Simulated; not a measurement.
# Electron bands of H₂

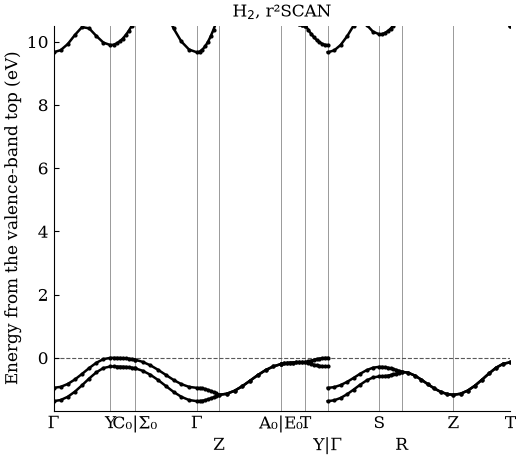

H₂ in the orthorhombic space group Cmcm, a = 3.631 Å, b = 5.510 Å and c = 7.029 Å. The plot shows bands taken from an r²SCAN calculation by the program (a plane-wave cutoff of 500 eV and 8 × 8 × 4 k-points). Dots are the computed points. Zero is the top of the valence band.

Along this path the valence-band top lies at Y and the conduction-band bottom at Γ. The gap between them is 9.66 eV and indirect; the smallest vertical gap is 9.89 eV, at Y. The uppermost set of filled bands, two in number, spans 1.4 eV on these lines. The structure is taken as given: this run doesn't tell whether it is the form that the compound takes at room conditions.

| point | highest filled (eV) | lowest empty (eV) | difference (eV) |
| --- | --- | --- | --- |
| Γ | −0.95 | 9.66 | 10.61 |
| Y | 0.00 | 9.89 | 9.89 |
| C₀ | −0.06 | 10.68 | 10.74 |
| Σ₀ | −0.06 | 10.68 | 10.74 |
| A₀ | −0.20 | 11.31 | 11.51 |
| E₀ | −0.20 | 11.31 | 11.51 |
| T | −0.14 | 10.51 | 10.65 |
| S | −0.28 | 10.23 | 10.52 |
| R | −0.44 | 10.93 | 11.37 |

Some of these levels lie outside the frame of the plot.

Measured cost of the runs behind these results (r2SCAN, H, 4 atoms, k-mesh 8×8×4, cutoff 500 eV), all on 2 threads of Arm Neoverse V1, shared host:

| run | dense mesh | wall time |
| --- | --- | --- |
| SCF | – | 2.9 s |
| SCF, dense-mesh levels and bands, from a saved state | 16×16×8 | 11 s |
